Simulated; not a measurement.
# TiS2 (P-3m1): zone-centre modes under pressure, part 2 of 3

Wanted: Grüneisen parameters and pressure coefficients of the modes of TiS2 (P-3m1).

DFT PBE+D3(BJ), scalar-relativistic, plane waves, PAW; PAW set soft_1.

So far. Step 3 (Tight relaxation): The largest force component left is 0.32 meV/Å and the pressure is 0.002 GPa, within the tolerances set. The cell now holds 18.01 Å³/atom.

The database entry behind the starting cell is an old determination (1949), so it need not match the best structure at ambient conditions.

## Step 4: Zone-centre response at rest

Phonons follow from the second derivative of the energy, found here by linear response.

The modes at rest are the reference of the series.

Contents of input.yaml:

```yaml
crystal:
  lattice:
    - [3.3605581282, 0.0, 0.0]
    - [-1.6802790641, 2.9103287099, 0.0]
    - [0.0, 0.0, 5.5231437329]
  atoms:
    - { symbol: S, position: [0.3333333333, 0.6666666667, 0.2585193896] }
    - { symbol: S, position: [0.6666666667, 0.3333333333, 0.7414806104] }
    - { symbol: Ti, position: [0.0, 0.0, 0.0] }
kpoints:
  mp_grid: { grid: [15, 15, 8] }
hamiltonian:
  xc: pbe
  dispersion: d3bj
  pseudopotentials: { kind: paw, paw: { folder: soft_1 } }
scf:
  occupations: { method: methfessel_paxton, width: 0.2 }
output:
  eigenvalues: true
phonons:
  method: dfpt
```

On the command line:

```
dft run input.yaml --threads 4 --pin off --max-ram 10240MiB --backend cpu --events-out ev --progress --plain --runs-dir out
```

Numbers of over 12 decimals in the logs are rounded to 6 here.

Log:

```text
[...]
Crystal: 3 atoms, lattice volume = 54.018 Å³
Basis set: ecut = 420 eV, 1099 PW (Γ), exchange–correlation on 48×48×80 points (8 copies of the dense FFT grid, shifted against one another)
Bands: 16, of which v1, the nominal top of the filled ones, is band 12 counted from 1 (11 counted from 0)
Symmetry: 12 space group operations
k-points: 488 of 1800 (irreducible under 2 space group operations, time reversal used)
[...]
SCF iter   1: F=—  HF=-4310.601457 eV  |F-HF|=—  |Δ(HF+E_count)|=         —  Δρ=9.22e-2  dr2=1.42e1  ethr=3.10e-3  ⟨swp⟩=5.5  Hψ=42134  notcnv=0
[...]
SCF iter  12: F=-4308.842336 eV  HF=-4308.842336 eV  |F-HF|=5.46e-12  |Δ(HF+E_count)|=  4.64e-11  S|Δr|=    0.00e0  Δρ=6.41e-8  dr2=2.51e-12  ethr=1.00e-12  ⟨swp⟩=7.2  Hψ=36631  notcnv=0
the search or the solves at the SCF's close seem to have found levels that the self-consistency loop had missed (the run counts 12). By its estimate they hold under 1e-12 electrons; where the run keeps them, the occupations were computed again with them
SCF 1 converged in 12 iterations: F = -4308.842336 eV  dr2 = 2.51e-12
[...]
DFPT response loops at Γ: preconditioner auto → Kerker (q_TF=auto, 2.383 Å⁻¹) (partly filled bands, converged f_vac=0.003); β = 1.00, the filter's whole step (`scf.mixing.beta` (0.50) is not read by the response loops under this deck's `scf.mixing.preconditioner`; to damp them name `kerker` or `kerker_dos`, under which they read `scf.mixing.beta`, and type it under 1.00, their step now; both keys bind the ground state too); Broyden in place of MSR1
SCF converged after 12 iterations
[...]
Free energy (F): -4308.842336 eV
[...]
Internal energy: -4308.844568 eV  (E = F + TS)
E sigma→0 (E₀):  -4308.842894 eV
Entropy (-TS):   0.002232 eV (0.744 meV/atom)
Fermi energy:    8.634767 eV
[...]
--- Band table (eV; the first three rows and the last of 488) ---
  k-point 0: bands = [... 8 lower, 5.8484, 8.7989, 8.7989, 8.8042, 9.1767, 9.1767, 9.5172, 12.1096]
  k-point 1: bands = [... 8 lower, 5.8576, 8.3146, 8.7584, 8.7584, 9.1738, 9.1738, 9.7828, 12.1723]
  k-point 2: bands = [... 8 lower, 5.8804, 7.4476, 8.6652, 8.6652, 9.1649, 9.1649, 10.0533, 12.3235]
  k-point 487: bands = [... 8 lower, 5.2357, 5.5626, 5.9951, 6.7982, 9.6563, 10.2994, 10.5446, 11.6213]
--- Phonons (Γ-DFPT): 4 representative perturbations + reference, on 488 of 1800 k-points (Σ response iterations 12) ---
  k mesh reduced under 2 symmetry operations, with k and −k counted as one. Each operation leaves every solved perturbation unchanged. A smaller set is not used because it would not reduce the number of displacements times k-points to solve
  ASR residual: 3.690e-5 → 0.000e0 eV/Å²; symmetrization residual: 8.188e-6 eV/Å²
  pairwise dispersion correction: d3bj (s6 = 1.0, s8 = 0.7875, a1 = 0.4289, a2_bohr = 4.4407), with the weights of each atom's references fixed at the reference crystal's, and the forces and stress that the weights' published response gives there kept as a pressure on the atom's counted neighbours (hamiltonian.dispersion)
  ASR residual per site (eV/Å²): 3.69e-5 3.69e-5 4.69e-6
  Γ frequencies (cm⁻¹): 0.00 0.00 0.00 168.01 168.01 243.05 243.05 341.87 380.39
  non-analytic LO–TO correction: not included (Born effective charges unavailable; polar crystals: no LO–TO splitting at Γ)
```

Elapsed: 46 s, on 4 threads of Intel Xeon at 2.70GHz, shared host; peak memory 1.5 GiB; 2.7 min of CPU time.

The column dr2 measures how far the density is from self-consistency, as an energy; F and HF (Harris–Foulkes) agree once it is small.

Numbers from this step:

```
sum-rule residual before enforcement                    : 3.69e-5 eV/Å²
point group                                             : -3m
highest optical mode at the zone centre (no LO-TO term) : 380.4 cm⁻¹
lowest optical zone-centre mode                         : 168.0 cm⁻¹
```

Patterns of degenerate modes are one choice out of their space. Modes at Γ, with each element's share of the kinetic energy:

| mode | frequency (cm⁻¹) | symmetry | S % | Ti % |
| --- | --- | --- | --- | --- |
| 1 | 0.0 | acoustic | 57 | 43 |
| 2 | 0.0 | acoustic | 57 | 43 |
| 3 | 0.0 | acoustic | 57 | 43 |
| 4 | 168.0 | Eu | 43 | 57 |
| 5 | 168.0 | Eu | 43 | 57 |
| 6 | 243.1 | Eg | 100 | 0 |
| 7 | 243.1 | Eg | 100 | 0 |
| 8 | 341.9 | A1g | 100 | 0 |
| 9 | 380.4 | A2u | 43 | 57 |

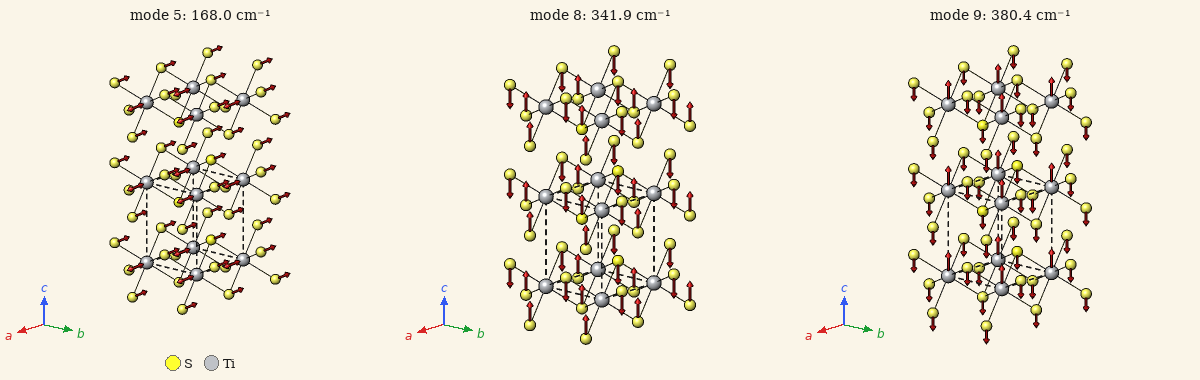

Displacement patterns of modes 5, 8 and 9 at Γ; arrows are exaggerated. 1×1×2 cells are drawn. Some periodic images of atoms are drawn too.

Before it was imposed, the acoustic sum rule was missed by 3.7e-5 eV/Å². Small misses are needed for a sound result but don't prove that mesh and cutoff are converged. The lowest optical mode is real, 168 cm⁻¹.

## Step 5: Relaxation of a member: 1.06 times the volume at rest

The cell is set to 1.06 times the volume at rest, and shape and atoms relax at that volume.

input.yaml, the sections that differ from step 4:

```yaml
crystal:
  lattice:
    - [3.4026620304, 0.0, 0.0]
    - [-1.7013310152, 2.9467917589, 0.0]
    - [0.0, 0.0, 5.7105429791]
  atoms:
    - { symbol: S, position: [0.3333333333, 0.6666666667, 0.2511275137] }
    - { symbol: S, position: [0.6666666667, 0.3333333333, 0.7488724863] }
    - { symbol: Ti, position: [0.0, 0.0, 0.0] }
output:
  forces: true
  stress: true
  eigenvalues: true
relax:
  adjacent_minimum: "off"
  f_tol: 0.001
  max_steps: 60
  cell: { stress_tol: 0.01, fix: [volume] }
# kpoints, hamiltonian, scf: as in step 4
# phonons: removed
```

Log:

```text
[...]
Crystal: 3 atoms, lattice volume = 57.259 Å³
Basis set: ecut = 420 eV, 1123 PW (Γ), exchange–correlation on 48×48×80 points (8 copies of the dense FFT grid, shifted against one another)
Bands: 16, of which v1, the nominal top of the filled ones, is band 12 counted from 1 (11 counted from 0)
Symmetry: 12 space group operations
[...]
k-points: 192 of 1800
[...]
--- Relaxed structure (3 steps of the walk, 3 accepted, 1 SCFs on fresh bases) ---
[...]
cell:  # Å, volume = 57.2593 Å³
    - [3.388753, 0, 1.5505476395510064e-18]
    - [-1.694377, 2.934746, -7.752738197755048e-19]
    - [2.6022181625942154e-18, 0, 5.757516]
  atoms:
    - { symbol: S, position: [0.333333, 0.666667, 0.247320] }
    - { symbol: S, position: [0.666667, 0.333333, 0.752680] }
    - { symbol: Ti, position: [0, 0, 0] }
[key lines of the parts left out:]
SCF converged after 7 iterations
Free energy (F): -4308.823355 eV
Fermi energy:    7.790308 eV
P = ⅓ Tr σ = -1.6616 GPa (-16.616 kbar)
```

The job ended after 13 s (4 threads; peak memory 0.52 GiB; 44 s of CPU time).

Step by step:

| step | energy less that of the first step (eV) | largest force component (eV/Å) | pressure (GPa) | volume (Å³) |
| --- | --- | --- | --- | --- |
| 1 | 0.0000 | 0.2117 | -3.05 | 57.26 |
| 2 | -0.0044 | 0.0455 | -1.55 | 57.26 |
| 3 | -0.0047 | 0.0002 | -1.66 | 57.26 |
| 4* | -0.0047 | 0.0001 | -1.66 | 57.26 |

Relaxation steps marked * repeat the geometry before them on a plane-wave basis chosen anew for their cell, so energy and pressure can jump there.

The run keeps the 12 symmetry operations that it works with, so distortions that break them were not tested.

| conventional cell, symmetrised | before | after | change |
| --- | --- | --- | --- |
| a (Å) | 3.403 | 3.389 | -0.4 % |
| b (Å) | 3.403 | 3.389 | -0.4 % |
| c (Å) | 5.711 | 5.758 | +0.8 % |
| volume (Å³/atom) | 19.09 | 19.09 | -0.0 % |

The atoms that moved most (Å, as changes of fractional coordinates times the final cell):

| atom | dx | dy | dz | length |
| --- | --- | --- | --- | --- |
| S1 | 0.000 | 0.000 | -0.022 | 0.022 |
| S2 | 0.000 | 0.000 | 0.022 | 0.022 |

The relaxed structure:

```xyz
3
Lattice="3.3888 0.0000 0.0000 -1.6944 2.9347 0.0000 0.0000 0.0000 5.7575" Properties=species:S:1:pos:R:3 pbc="T T T"
S     0.0000    1.9565    1.4239
S     1.6944    0.9782    4.3336
Ti    0.0000    0.0000    0.0000
```

This step gave:

```yaml
pressure: -1.662 GPa
volume_per_atom: 19.09 Å³
```

The largest force component left is 0.13 meV/Å, at a pressure of -1.66 GPa.

## Step 6: Zone-centre modes of the member: 1.06 times the volume at rest

The zone-centre modes follow for 1.06 times the volume at rest.

input.yaml, the sections that differ from step 5:

```yaml
crystal:
  lattice:
    - [3.3887531053, 0.0, 0.0]
    - [-1.6943765527, 2.9347462764, 0.0]
    - [0.0, 0.0, 5.7575163141]
  atoms:
    - { symbol: S, position: [0.3333333333, 0.6666666667, 0.2473200781] }
    - { symbol: S, position: [0.6666666667, 0.3333333333, 0.7526799219] }
    - { symbol: Ti, position: [0.0, 0.0, 0.0] }
output:
  eigenvalues: true
phonons:
  method: dfpt
# kpoints, hamiltonian, scf: as in step 5
# relax: removed
```

Log:

```text
[...]
Crystal: 3 atoms, lattice volume = 57.259 Å³
Basis set: ecut = 420 eV, 1135 PW (Γ), exchange–correlation on 48×48×80 points (8 copies of the dense FFT grid, shifted against one another)
Bands: 16, of which v1, the nominal top of the filled ones, is band 12 counted from 1 (11 counted from 0)
Symmetry: 12 space group operations
k-points: 488 of 1800 (irreducible under 2 space group operations, time reversal used)
[...]
SCF iter   1: F=—  HF=-4310.440843 eV  |F-HF|=—  |Δ(HF+E_count)|=         —  Δρ=8.47e-2  dr2=1.30e1  ethr=3.10e-3  ⟨swp⟩=5.5  Hψ=42387  notcnv=0
[...]
SCF iter  12: F=-4308.823355 eV  HF=-4308.823355 eV  |F-HF|=1.27e-11  |Δ(HF+E_count)|=  1.33e-10  S|Δr|=    0.00e0  Δρ=9.36e-8  dr2=5.71e-12  ethr=1.00e-12  ⟨swp⟩=5.7  Hψ=41616  notcnv=0
[...]
SCF 1 converged in 12 iterations: F = -4308.823355 eV  dr2 = 5.71e-12
[...]
SCF converged after 12 iterations
[...]
Free energy (F): -4308.823355 eV
[...]
Internal energy: -4308.825979 eV  (E = F + TS)
E sigma→0 (E₀):  -4308.824011 eV
Entropy (-TS):   0.002624 eV (0.875 meV/atom)
Fermi energy:    7.790308 eV
[...]
--- Band table (eV; the first three rows and the last of 488) ---
  k-point 0: bands = [... 8 lower, 5.0339, 7.6731, 7.9115, 7.9115, 8.3052, 8.3052, 8.6965, 11.3241]
  k-point 1: bands = [... 8 lower, 5.0393, 7.2942, 7.8881, 7.8881, 8.3033, 8.3033, 8.8869, 11.3628]
  k-point 2: bands = [... 8 lower, 5.0525, 6.5546, 7.8331, 7.8331, 8.2980, 8.2980, 9.1273, 11.4565]
  k-point 487: bands = [... 8 lower, 4.5714, 4.8104, 5.2155, 6.0297, 8.7922, 9.3908, 9.6139, 10.6839]
[...]
ASR residual: 4.151e-5 → 0.000e0 eV/Å²; symmetrization residual: 5.129e-6 eV/Å²
[...]
ASR residual per site (eV/Å²): 4.15e-5 4.15e-5 6.92e-6
  Γ frequencies (cm⁻¹): 0.00 0.00 0.00 146.17 146.17 238.32 238.32 330.58 364.41
[...]
```

The job ended after 54 s (4 threads; peak memory 1.6 GiB; 3.1 min of CPU time).

Numbers from this step:

- sum-rule residual before enforcement: 4.15e-5 eV/Å²
- highest optical mode at the zone centre (no LO-TO term): 364.4 cm⁻¹
- lowest optical zone-centre mode: 146.2 cm⁻¹

Patterns of degenerate modes are one choice out of their space. Modes at Γ, with each element's share of the kinetic energy:

| mode | frequency (cm⁻¹) | symmetry | S % | Ti % |
| --- | --- | --- | --- | --- |
| 1 | 0.0 | acoustic | 57 | 43 |
| 2 | 0.0 | acoustic | 57 | 43 |
| 3 | 0.0 | acoustic | 57 | 43 |
| 4 | 146.2 | Eu | 43 | 57 |
| 5 | 146.2 | Eu | 43 | 57 |
| 6 | 238.3 | Eg | 100 | 0 |
| 7 | 238.3 | Eg | 100 | 0 |
| 8 | 330.6 | A1g | 100 | 0 |
| 9 | 364.4 | A2u | 43 | 57 |

The lowest optical mode is real, 146 cm⁻¹, and the highest lies at 364.4 cm⁻¹.

Between step 4 and this run (volume ratio 1.06) the value for the highest optical mode at the zone centre (no LO-TO term) moves from 380 cm⁻¹ to 364 cm⁻¹ (-4 %).

## Step 7: A member of the series: 0.9 times the volume at rest

The cell is set to 0.9 times the volume at rest, and shape and atoms relax at that volume.

input.yaml, the sections that differ from step 6:

```yaml
crystal:
  lattice:
    - [3.2705602968, 0.0, 0.0]
    - [-1.6352801484, 2.8323883017, 0.0]
    - [0.0, 0.0, 5.2481635173]
  atoms:
    - { symbol: S, position: [0.3333333333, 0.6666666667, 0.2720373067] }
    - { symbol: S, position: [0.6666666667, 0.3333333333, 0.7279626933] }
    - { symbol: Ti, position: [0.0, 0.0, 0.0] }
output:
  forces: true
  stress: true
  eigenvalues: true
relax:
  adjacent_minimum: "off"
  f_tol: 0.001
  max_steps: 60
  cell: { stress_tol: 0.01, fix: [volume] }
# kpoints, hamiltonian, scf: as in step 6
# phonons: removed
```

Log:

```text
[...]
Crystal: 3 atoms, lattice volume = 48.616 Å³
Basis set: ecut = 420 eV, 965 PW (Γ), exchange–correlation on 48×48×72 points (8 copies of the dense FFT grid, shifted against one another)
Bands: 16, of which v1, the nominal top of the filled ones, is band 12 counted from 1 (11 counted from 0)
Symmetry: 12 space group operations
[...]
k-points: 192 of 1800
[...]
--- Relaxed structure (4 steps of the walk, 4 accepted, 1 SCFs on fresh bases) ---
[...]
cell:  # Å, volume = 48.6163 Å³
    - [3.273997, 0, -2.5408696172305693e-19]
    - [-1.636998, 2.835364, 1.2704348086153015e-19]
    - [-4.077252218913604e-19, 0, 5.237152]
  atoms:
    - { symbol: S, position: [0.333333, 0.666667, 0.275213] }
    - { symbol: S, position: [0.666667, 0.333333, 0.724787] }
    - { symbol: Ti, position: [0, 0, 0] }
[key lines of the parts left out:]
SCF converged after 5 iterations
Free energy (F): -4308.748739 eV
Fermi energy:    10.234116 eV
P = ⅓ Tr σ = 6.3813 GPa (63.813 kbar)
```

It took 12 s on 4 threads; peak memory 0.5 GiB.

Relaxation path:

| step | energy less that of the first step (eV) | largest force component (eV/Å) | pressure (GPa) | volume (Å³) |
| --- | --- | --- | --- | --- |
| 1 | 0.0000 | 0.2610 | 7.66 | 48.62 |
| 2 | -0.0042 | 0.0351 | 6.21 | 48.62 |
| 3 | -0.0043 | 0.0010 | 6.38 | 48.62 |
| 4 | -0.0043 | 0.0005 | 6.38 | 48.62 |
| 5* | -0.0043 | 0.0005 | 6.38 | 48.62 |

Relaxation steps marked * repeat the geometry before them on a plane-wave basis chosen anew for their cell, so energy and pressure can jump there.

Forces are held to the 12 operations that the run works with; a distortion that breaks them can't arise in this run.

| conventional cell, symmetrised | before | after | change |
| --- | --- | --- | --- |
| a (Å) | 3.271 | 3.274 | +0.1 % |
| b (Å) | 3.271 | 3.274 | +0.1 % |
| c (Å) | 5.248 | 5.237 | -0.2 % |
| volume (Å³/atom) | 16.21 | 16.21 | -0.0 % |

The atoms that moved most (Å, as changes of fractional coordinates times the final cell):

| atom | dx | dy | dz | length |
| --- | --- | --- | --- | --- |
| S2 | 0.000 | 0.000 | -0.017 | 0.017 |
| S1 | 0.000 | 0.000 | 0.017 | 0.017 |

Final coordinates:

```xyz
3
Lattice="3.2740 0.0000 0.0000 -1.6370 2.8354 0.0000 0.0000 0.0000 5.2372" Properties=species:S:1:pos:R:3 pbc="T T T"
S     0.0000    1.8902    1.4413
S     1.6370    0.9451    3.7958
Ti    0.0000    0.0000    0.0000
```

This step gave:

* pressure: 6.381 GPa
* volume per atom: 16.21 Å³

The largest force component left is 0.52 meV/Å, at a pressure of 6.38 GPa.

(Continued in part 3 of 3.)

[Logs are printed without paths, hosts, clocks, repeated set-up lines and the standing remarks that a program may print on its own settings, such as how far it seeks lower states.]

[Hosts, paths, dates, database ids (printed as entryN), source tags and the programs' standing remarks are cut or masked in the printed files.]
